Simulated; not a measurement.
Geometry relaxation, with input and output: Y2ZnGe3 (part 1 of 3)

System: Y2ZnGe3 (12 atoms in the cell).
Method: DFT PBE, scalar-relativistic, plane waves, PAW, no spin polarisation.

The structure derives from a Materials Project entry. It belongs to a series of runs on one base structure; here: Eu -> Y on all its sites, cell and atoms relaxed.

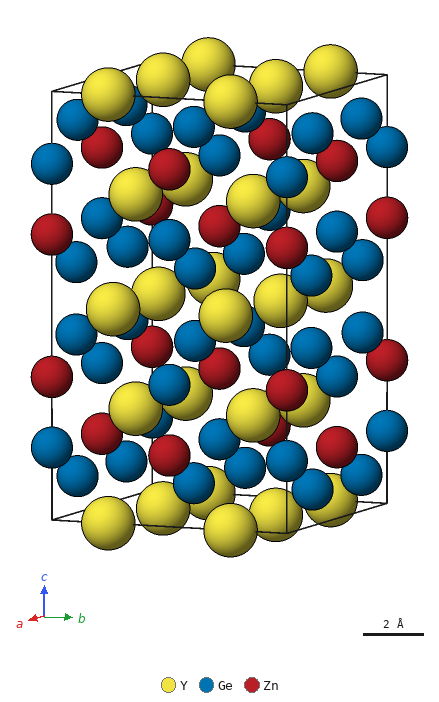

**Figure 1.** The input geometry (spheres-only view of the cell 4 times as large as that of the calculation, set on its symmetry axes, seen slightly off an axis). An atom can appear more than once, as a periodic image.

The input:
```yaml
crystal:
  lattice:
    - [0.0, 4.3250592793, 7.2945684415]
    - [4.2244169263, 0.0, 7.2945684415]
    - [4.2244169263, 4.3250592793, 0.0]
  atoms:
    - { symbol: "Y", position: [0.2399196112, 0.7600803888, 0.2399196112] }
    - { symbol: "Y", position: [0.7600803888, 0.2399196112, 0.7600803888] }
    - { symbol: "Y", position: [0.25, 0.25, 0.25] }
    - { symbol: "Y", position: [0.75, 0.75, 0.75] }
    - { symbol: Ge, position: [0.1689503604, 0.1689503604, 0.8310496396] }
    - { symbol: Ge, position: [0.8310496396, 0.8310496396, 0.1689503604] }
    - { symbol: Ge, position: [0.8282968901, 0.3404739277, 0.1717031099] }
    - { symbol: Ge, position: [0.6595260723, 0.1717031099, 0.3404739277] }
    - { symbol: Ge, position: [0.3404739277, 0.8282968901, 0.6595260723] }
    - { symbol: Ge, position: [0.1717031099, 0.6595260723, 0.8282968901] }
    - { symbol: Zn, position: [0.3338754372, 0.3338754372, 0.6661245628] }
    - { symbol: Zn, position: [0.6661245628, 0.6661245628, 0.3338754372] }
basis:
  ecutwfc: 420
kpoints:
  mp_grid: { grid: [6, 6, 6] }
hamiltonian:
  xc: pbe
scf:
  occupations: { method: gaussian, width: 0.05 }
output:
  forces: true
  stress: true
  eigenvalues: true
  write_density: true
  write_potential: true
  elf: true
  volumetric_format: npy
relax:
  adjacent_minimum: "off"
  f_tol: 0.01
  max_steps: 50
  cell: { stress_tol: 0.1 }
```

Run on 8 threads of Arm Neoverse V1, 24 GiB of memory available, shared host.

Launch command:
```bash
dft run input.yaml --threads 8 --pin off --max-ram 14336MiB --backend cpu --events-out ev --progress --plain --runs-dir out
```

Log:
```
Engine: dft, aarch64-unknown-linux-gnu
Pseudopotentials: kind: paw
Pseudopotential: Y, paw, valence charge 11, recommended cutoff 420 eV (normal), Y.paw
Pseudopotential: Ge, paw, valence charge 14, recommended cutoff 420 eV (normal), Ge.paw
Pseudopotential: Zn, paw, valence charge 12, recommended cutoff 420 eV (normal), Zn.paw
Functional definition: PBE
  parameter kappa = 0.804
  parameter beta = 0.06672455060314922
  exchange = pbe_x(kappa = kappa, mu = beta*pi^2/3)
  correlation = pbe_c(beta = beta)
Crystal: 12 atoms, lattice volume = 266.556 Å³
Basis set: ecut = 420 eV, 5181 PW (Γ), exchange–correlation on 120×120×90 points (8 copies of the dense FFT grid, shifted against one another)
Bands: 92, of which v1, the nominal top of the filled ones, is band 76 counted from 1 (75 counted from 0)
Symmetry: 8 space group operations
Space group: Fmmm (ITA 69), of the structure as read, at distance tolerance 6.4e-5 Å
k-points: 46 of 216
Non-local potential: Y, projectors of the file, l = 0: 3, l = 1: 2, l = 2: 2, l = 3: 1
Non-local potential: Ge, projectors of the file, l = 0: 2, l = 1: 2, l = 2: 3, l = 3: 1
Non-local potential: Zn, projectors of the file, l = 0: 2, l = 1: 2, l = 2: 3, l = 3: 1
PAW form: soft (Blöchl's): semilocal exchange-correlation on the pseudo side does not see the compensation charge
PAW one-centre angular grid: Y, 590 points (default); XC on 64 Gauss nodes
PAW one-centre angular grid: Ge, 590 points (default); XC on 64 Gauss nodes
PAW one-centre angular grid: Zn, 590 points (default); XC on 64 Gauss nodes
Initial density: superposition of atomic densities (neutral atoms: chi_scale 0, normalization atom), corrected by the library's trained network
Initial wavefunctions: pseudopotential atomic-orbital guess
Functional: x = pbe(κ = 0.804, μ = 0.2195149727645171), c = pbe(β = 0.06672455060314922)
SCF iter   1: F=—  HF=-47809.102559 eV  |F-HF|=—  |Δ(HF+E_count)|=         —  Δρ=3.47e-3  dr2=8.35e-2  ethr=1.77e-3  ⟨swp⟩=6.0  Hψ=17448  notcnv=0  defer=3
preconditioner: auto → Kerker (q_TF=auto, 2.484 Å⁻¹)  [metal: Δε(μ)=0.001 eV  Ē_g=18.523 eV  σ=0.050 eV  W_gap=0.01  n_scr=76 (ndim 8)  ℏωp=27.3 eV  f_vac=0.000  D(μ)=6.14/eV (n_scr^D=32)]
SCF iter   2: F=—  HF=-47809.089934 eV  |F-HF|=—  |Δ(HF+E_count)|=   1.26e-2  Δρ=2.02e-3  dr2=3.45e-2  ethr=5.49e-5  ⟨swp⟩=1.2  Hψ=4898  notcnv=0  defer=60
SCF iter   3: F=—  HF=-47809.084686 eV  |F-HF|=—  |Δ(HF+E_count)|=   5.25e-3  Δρ=2.00e-3  dr2=8.52e-3  ethr=2.27e-5  ⟨swp⟩=2.0  Hψ=5355  notcnv=0  defer=60
SCF iter   4: F=—  HF=-47809.080348 eV  |F-HF|=—  |Δ(HF+E_count)|=   4.34e-3  Δρ=5.25e-4  dr2=1.01e-3  ethr=5.60e-6  ⟨swp⟩=2.0  Hψ=5110  notcnv=0  defer=60
SCF iter   5: F=—  HF=-47809.080127 eV  |F-HF|=—  |Δ(HF+E_count)|=   2.21e-4  Δρ=1.48e-4  dr2=1.16e-4  ethr=6.67e-7  ⟨swp⟩=2.0  Hψ=6099  notcnv=0  defer=412
SCF iter   6: F=—  HF=-47809.080087 eV  |F-HF|=—  |Δ(HF+E_count)|=   4.03e-5  Δρ=4.96e-5  dr2=9.83e-6  ethr=7.65e-8  ⟨swp⟩=2.0  Hψ=7120  notcnv=0  defer=412
SCF iter   7: F=—  HF=-47809.079872 eV  |F-HF|=—  |Δ(HF+E_count)|=   2.14e-4  Δρ=2.95e-5  dr2=2.37e-6  ethr=6.47e-9  ⟨swp⟩=2.0  Hψ=7116  notcnv=0  defer=412
SCF iter   8: F=—  HF=-47809.079872 eV  |F-HF|=—  |Δ(HF+E_count)|=   8.68e-8  Δρ=5.11e-6  dr2=1.23e-7  ethr=1.56e-9  ⟨swp⟩=2.1  Hψ=5443  notcnv=0  defer=412
SCF iter   9: F=-47809.079872 eV  HF=-47809.079872 eV  |F-HF|=8.81e-9  |Δ(HF+E_count)|=   1.51e-8  Δρ=2.76e-6  dr2=2.07e-8  ethr=6.58e-11  ⟨swp⟩=12.3  Hψ=26548  notcnv=0
SCF 1 converged in 9 iterations: F = -47809.079872 eV  dr2 = 2.07e-8
  greatest PAW one-centre occupation: 0.998 electrons in one spin orbital (limit 2), on the Ge atom at site 9 (counted from 0), in its partial waves of l = 2
relax step   1: F+E_penalty+E_count = -47809.07987235 eV  Δ(F+E_penalty+E_count) = +0.000e0 eV  max|allowed force component| = 1.871e-1 eV/Å  Δτ_max = 0.0000 Å  P = -3.295 GPa  Ω = 266.556 Å³  (9 SCF iters, dr2 threshold 1.00e-7 eV, accepted)
Crystal: 12 atoms, lattice volume = 252.820 Å³
Basis set: ecut = 420 eV, 4923 PW (Γ), exchange–correlation on 120×120×90 points (8 copies of the dense FFT grid, shifted against one another)
Initial density: handed on by an earlier stage of this run
Initial wavefunctions: those handed on with the density
iter 1 solved again at ethr=5.33e-5 eV; its pass at ethr=3.10e-3 eV (dr2=8.10e-2 eV) is discarded
SCF iter   1: F=—  HF=-47809.512573 eV  |F-HF|=—  |Δ(HF+E_count)|=         —  Δρ=4.16e-3  dr2=8.15e-2  ethr=5.33e-5  ⟨swp⟩=3.1  Hψ=23286  notcnv=0  defer=1
preconditioner: auto → Kerker (q_TF=auto, 2.506 Å⁻¹)  [metal: Δε(μ)=0.012 eV  Ē_g=18.606 eV  σ=0.050 eV  W_gap=0.13  n_scr=76 (ndim 8)  ℏωp=28.0 eV  f_vac=0.000  D(μ)=6.19/eV (n_scr^D=32)]
SCF iter   2: F=—  HF=-47809.496093 eV  |F-HF|=—  |Δ(HF+E_count)|=   1.65e-2  Δρ=2.04e-3  dr2=2.27e-2  ethr=5.33e-5  ⟨swp⟩=2.3  Hψ=6065  notcnv=0  defer=1
SCF iter   3: F=—  HF=-47809.490759 eV  |F-HF|=—  |Δ(HF+E_count)|=   5.33e-3  Δρ=1.66e-3  dr2=7.94e-3  ethr=1.49e-5  ⟨swp⟩=2.1  Hψ=5738  notcnv=0  defer=1
SCF iter   4: F=—  HF=-47809.487768 eV  |F-HF|=—  |Δ(HF+E_count)|=   2.99e-3  Δρ=4.44e-4  dr2=5.46e-4  ethr=5.22e-6  ⟨swp⟩=2.5  Hψ=6261  notcnv=0  defer=1
SCF iter   5: F=—  HF=-47809.487481 eV  |F-HF|=—  |Δ(HF+E_count)|=   2.88e-4  Δρ=1.53e-4  dr2=1.17e-4  ethr=3.59e-7  ⟨swp⟩=2.1  Hψ=8175  notcnv=0  defer=7
SCF iter   6: F=—  HF=-47809.487445 eV  |F-HF|=—  |Δ(HF+E_count)|=   3.55e-5  Δρ=4.82e-5  dr2=1.14e-5  ethr=7.70e-8  ⟨swp⟩=2.0  Hψ=7143  notcnv=0  defer=7
SCF iter   7: F=—  HF=-47809.487445 eV  |F-HF|=—  |Δ(HF+E_count)|=   1.85e-7  Δρ=2.61e-5  dr2=1.71e-6  ethr=7.47e-9  ⟨swp⟩=2.8  Hψ=7624  notcnv=0  defer=7
SCF iter   8: F=-47809.487445 eV  HF=-47809.487445 eV  |F-HF|=3.21e-9  |Δ(HF+E_count)|=   4.01e-7  Δρ=3.88e-6  dr2=4.11e-8  ethr=7.89e-10  ⟨swp⟩=15.6  Hψ=38392  notcnv=0
SCF 2 converged in 8 iterations: F = -47809.487445 eV  dr2 = 4.11e-8
[... from here on the iterations of each SCF are left out, up to the last one ...]
relax step   2: F+E_penalty+E_count = -47809.48744474 eV  Δ(F+E_penalty+E_count) = -4.076e-1 eV  max|allowed force component| = 1.019e-1 eV/Å  Δτ_max = 0.0159 Å  P = -0.407 GPa  Ω = 252.820 Å³  energy of the carried Pulay correction = +2.827e-3 eV  (8 SCF iters, dr2 threshold 1.20e-6 eV, accepted)
Crystal: 12 atoms, lattice volume = 246.830 Å³
Basis set: ecut = 420 eV, 4803 PW (Γ), exchange–correlation on 120×120×90 points (8 copies of the dense FFT grid, shifted against one another)
preconditioner: auto → Kerker (q_TF=auto, 2.517 Å⁻¹)  [metal: Δε(μ)=0.022 eV  Ē_g=18.670 eV  σ=0.050 eV  W_gap=0.24  n_scr=68 (ndim 8)  ℏωp=28.4 eV  f_vac=0.000  D(μ)=4.16/eV (n_scr^D=28)]
SCF 3 converged in 8 iterations: F = -47809.565548 eV  dr2 = 4.67e-7
relax step   3: F+E_penalty+E_count = -47809.56554797 eV  Δ(F+E_penalty+E_count) = -7.810e-2 eV  max|allowed force component| = 5.037e-2 eV/Å  Δτ_max = 0.0153 Å  P = +0.824 GPa  Ω = 246.830 Å³  energy of the carried Pulay correction = +4.108e-3 eV  (8 SCF iters, dr2 threshold 1.20e-6 eV, accepted)
Crystal: 12 atoms, lattice volume = 249.434 Å³
Basis set: ecut = 420 eV, 4835 PW (Γ), exchange–correlation on 120×120×90 points (8 copies of the dense FFT grid, shifted against one another)
preconditioner: auto → Kerker (q_TF=auto, 2.512 Å⁻¹)  [metal: Δε(μ)=0.016 eV  Ē_g=18.710 eV  σ=0.050 eV  W_gap=0.18  n_scr=68 (ndim 8)  ℏωp=28.2 eV  f_vac=0.000  D(μ)=4.66/eV (n_scr^D=32)]
SCF 4 converged in 6 iterations: F = -47809.574808 eV  dr2 = 2.23e-7
  Residual-converged pass: ⟨swp⟩=1.0  Hψ=4416  notcnv=0  max |occ|·‖R‖ = 7.1e-9 eV (tolerance 1.0e-8 eV)  dr2=2.23e-7  dr2_onsite=8.20e-8  max |Δocc| = 1.4e-10
relax step   4: F+E_penalty+E_count = -47809.57480831 eV  Δ(F+E_penalty+E_count) = -9.260e-3 eV  max|allowed force component| = 3.849e-2 eV/Å  Δτ_max = 0.0059 Å  P = +0.119 GPa  Ω = 249.434 Å³  energy of the carried Pulay correction = +3.548e-3 eV  (6 SCF iters, dr2 threshold 1.20e-6 eV, accepted)
Crystal: 12 atoms, lattice volume = 250.114 Å³
Basis set: ecut = 420 eV, 4859 PW (Γ), exchange–correlation on 120×120×90 points (8 copies of the dense FFT grid, shifted against one another)
preconditioner: auto → Kerker (q_TF=auto, 2.511 Å⁻¹)  [metal: Δε(μ)=0.029 eV  Ē_g=18.686 eV  σ=0.050 eV  W_gap=0.31  n_scr=68 (ndim 8)  ℏωp=28.2 eV  f_vac=0.000  D(μ)=4.11/eV (n_scr^D=28)]
SCF 5 converged in 6 iterations: F = -47809.578065 eV  dr2 = 2.40e-7
relax step   5: F+E_penalty+E_count = -47809.57806450 eV  Δ(F+E_penalty+E_count) = -3.256e-3 eV  max|allowed force component| = 1.751e-2 eV/Å  Δτ_max = 0.0106 Å  P = -0.050 GPa  Ω = 250.114 Å³  energy of the carried Pulay correction = +3.402e-3 eV  (6 SCF iters, dr2 threshold 3.68e-7 eV, accepted)
Crystal: 12 atoms, lattice volume = 252.680 Å³
preconditioner: auto → Kerker (q_TF=auto, 2.507 Å⁻¹)  [metal: Δε(μ)=0.012 eV  Ē_g=18.652 eV  σ=0.050 eV  W_gap=0.14  n_scr=68 (ndim 8)  ℏωp=28.0 eV  f_vac=0.000  D(μ)=3.73/eV (n_scr^D=14)]
SCF 6 converged in 9 iterations: F = -47809.586663 eV  dr2 = 2.97e-8
relax step   6: F+E_penalty+E_count = -47809.58666265 eV  Δ(F+E_penalty+E_count) = -8.598e-3 eV  max|allowed force component| = 1.621e-1 eV/Å  Δτ_max = 0.0670 Å  P = -0.355 GPa  Ω = 252.680 Å³  energy of the carried Pulay correction = +2.857e-3 eV  (9 SCF iters, dr2 threshold 3.00e-7 eV, accepted)
Crystal: 12 atoms, lattice volume = 253.127 Å³
Basis set: ecut = 420 eV, 4933 PW (Γ), exchange–correlation on 120×120×90 points (8 copies of the dense FFT grid, shifted against one another)
preconditioner: auto → Kerker (q_TF=auto, 2.506 Å⁻¹)  [metal: Δε(μ)=0.019 eV  Ē_g=18.618 eV  σ=0.050 eV  W_gap=0.22  n_scr=76 (ndim 8)  ℏωp=28.0 eV  f_vac=0.000  D(μ)=3.52/eV (n_scr^D=14)]
SCF 7 converged in 7 iterations: F = -47809.593596 eV  dr2 = 3.32e-7
  Residual-converged pass: ⟨swp⟩=1.0  Hψ=4417  notcnv=0  max |occ|·‖R‖ = 7.1e-9 eV (tolerance 1.0e-8 eV)  dr2=3.32e-7  dr2_onsite=6.25e-8  max |Δocc| = 1.6e-10
relax step   7: F+E_penalty+E_count = -47809.59359574 eV  Δ(F+E_penalty+E_count) = -6.933e-3 eV  max|allowed force component| = 5.907e-2 eV/Å  Δτ_max = 0.0253 Å  P = -0.284 GPa  Ω = 253.127 Å³  energy of the carried Pulay correction = +2.763e-3 eV  (7 SCF iters, dr2 threshold 1.20e-6 eV, accepted)
Crystal: 12 atoms, lattice volume = 252.381 Å³
Basis set: ecut = 420 eV, 4913 PW (Γ), exchange–correlation on 120×120×90 points (8 copies of the dense FFT grid, shifted against one another)
preconditioner: auto → Kerker (q_TF=auto, 2.507 Å⁻¹)  [metal: Δε(μ)=0.004 eV  Ē_g=18.620 eV  σ=0.050 eV  W_gap=0.05  n_scr=76 (ndim 8)  ℏωp=28.0 eV  f_vac=0.000  D(μ)=3.74/eV (n_scr^D=14)]
SCF 8 converged in 6 iterations: F = -47809.597135 eV  dr2 = 3.12e-7
relax step   8: F+E_penalty+E_count = -47809.59713525 eV  Δ(F+E_penalty+E_count) = -3.540e-3 eV  max|allowed force component| = 2.623e-2 eV/Å  Δτ_max = 0.0107 Å  P = -0.010 GPa  Ω = 252.381 Å³  energy of the carried Pulay correction = +2.920e-3 eV  (6 SCF iters, dr2 threshold 7.08e-7 eV, accepted)
Crystal: 12 atoms, lattice volume = 252.263 Å³
preconditioner: auto → Kerker (q_TF=auto, 2.507 Å⁻¹)  [metal: Δε(μ)=0.009 eV  Ē_g=18.625 eV  σ=0.050 eV  W_gap=0.10  n_scr=76 (ndim 8)  ℏωp=28.1 eV  f_vac=0.000  D(μ)=3.68/eV (n_scr^D=14)]
SCF 9 converged in 6 iterations: F = -47809.597397 eV  dr2 = 3.28e-8
relax step   9: F+E_penalty+E_count = -47809.59739707 eV  Δ(F+E_penalty+E_count) = -2.618e-4 eV  max|allowed force component| = 1.580e-2 eV/Å  Δτ_max = 0.0080 Å  P = -0.003 GPa  Ω = 252.263 Å³  energy of the carried Pulay correction = +2.945e-3 eV  (6 SCF iters, dr2 threshold 4.30e-8 eV, accepted)
Crystal: 12 atoms, lattice volume = 252.220 Å³
preconditioner: auto → Kerker (q_TF=auto, 2.507 Å⁻¹)  [metal: Δε(μ)=0.004 eV  Ē_g=18.628 eV  σ=0.050 eV  W_gap=0.04  n_scr=76 (ndim 8)  ℏωp=28.1 eV  f_vac=0.000  D(μ)=3.71/eV (n_scr^D=14)]
SCF 10 converged in 6 iterations: F = -47809.597420 eV  dr2 = 3.19e-9
relax step  10: F+E_penalty+E_count = -47809.59742006 eV  Δ(F+E_penalty+E_count) = -2.299e-5 eV  max|allowed force component| = 1.405e-2 eV/Å  Δτ_max = 0.0038 Å  P = +0.003 GPa  Ω = 252.220 Å³  energy of the carried Pulay correction = +2.954e-3 eV  (6 SCF iters, dr2 threshold 1.56e-8 eV, accepted)
Crystal: 12 atoms, lattice volume = 252.293 Å³
preconditioner: auto → Kerker (q_TF=auto, 2.507 Å⁻¹)  [metal: Δε(μ)=0.007 eV  Ē_g=18.626 eV  σ=0.050 eV  W_gap=0.08  n_scr=76 (ndim 8)  ℏωp=28.1 eV  f_vac=0.000  D(μ)=3.73/eV (n_scr^D=14)]
SCF 11 converged in 7 iterations: F = -47809.597438 eV  dr2 = 6.32e-9
relax step  11: F+E_penalty+E_count = -47809.59743826 eV  Δ(F+E_penalty+E_count) = -1.820e-5 eV  max|allowed force component| = 4.826e-3 eV/Å  Δτ_max = 0.0036 Å  P = +0.002 GPa  Ω = 252.293 Å³  energy of the carried Pulay correction = +2.939e-3 eV  (7 SCF iters, dr2 threshold 1.23e-8 eV, accepted)
Basis set: ecut = 420 eV, 4913 PW (Γ), exchange–correlation on 120×120×80 points (8 copies of the dense FFT grid, shifted against one another)
Initial wavefunctions: pseudopotential atomic-orbital guess (no wavefunctions were taken with the density)
iter 1 solved again at ethr=1.57e-7 eV; its pass at ethr=3.10e-3 eV (dr2=2.39e-4 eV) is discarded
SCF iter   1: F=—  HF=-47809.588776 eV  |F-HF|=—  |Δ(HF+E_count)|=         —  Δρ=8.34e-4  dr2=3.97e-5  ethr=1.57e-7  ⟨swp⟩=3.0  Hψ=26528  notcnv=0
preconditioner: auto → Kerker (q_TF=auto, 2.507 Å⁻¹)  [metal: Δε(μ)=0.006 eV  Ē_g=18.626 eV  σ=0.050 eV  W_gap=0.07  n_scr=76 (ndim 8)  ℏωp=28.1 eV  f_vac=0.000  D(μ)=3.72/eV (n_scr^D=14)]
SCF iter   2: F=—  HF=-47809.593822 eV  |F-HF|=—  |Δ(HF+E_count)|=   5.05e-3  Δρ=4.29e-4  dr2=1.70e-5  ethr=2.61e-8  ⟨swp⟩=3.0  Hψ=7884  notcnv=0
SCF iter   3: F=—  HF=-47809.595440 eV  |F-HF|=—  |Δ(HF+E_count)|=   1.62e-3  Δρ=1.07e-4  dr2=1.72e-6  ethr=1.12e-8  ⟨swp⟩=2.0  Hψ=5394  notcnv=0
SCF iter   4: F=—  HF=-47809.595517 eV  |F-HF|=—  |Δ(HF+E_count)|=   7.72e-5  Δρ=7.45e-6  dr2=1.37e-7  ethr=1.13e-9  ⟨swp⟩=2.0  Hψ=5603  notcnv=0
SCF iter   5: F=—  HF=-47809.595517 eV  |F-HF|=—  |Δ(HF+E_count)|=   3.04e-8  Δρ=3.76e-6  dr2=2.16e-8  ethr=9.01e-11  ⟨swp⟩=2.0  Hψ=7188  notcnv=0
SCF iter   6: F=—  HF=-47809.595517 eV  |F-HF|=—  |Δ(HF+E_count)|=   3.56e-8  Δρ=2.02e-6  dr2=3.79e-9  ethr=1.42e-11  ⟨swp⟩=2.0  Hψ=7545  notcnv=0
SCF iter   7: F=-47809.595517 eV  HF=-47809.595517 eV  |F-HF|=2.18e-10  |Δ(HF+E_count)|=   1.74e-8  Δρ=2.60e-7  dr2=1.64e-10  ethr=1.00e-12  ⟨swp⟩=4.7  Hψ=21235  notcnv=0
SCF 12 converged in 7 iterations: F = -47809.595517 eV  dr2 = 1.64e-10
relax step  12: F+E_penalty+E_count = -47809.59551730 eV  Δ(F+E_penalty+E_count) = +1.921e-3 eV  max|allowed force component| = 4.631e-3 eV/Å  Δτ_max = 0.0000 Å  P = +0.003 GPa  Ω = 252.293 Å³  stress off target by 1.37e-2 GPa  SCF on the basis re-selected at this cell (its energy is not comparable with the rows above)  (7 SCF iters)
```

Time and hardware: the PBE cell relaxation behind this (12 atoms in its input) took 3 min (wall time) on 8 threads of Arm Neoverse V1. The machine was shared with other jobs. The program was a development build.
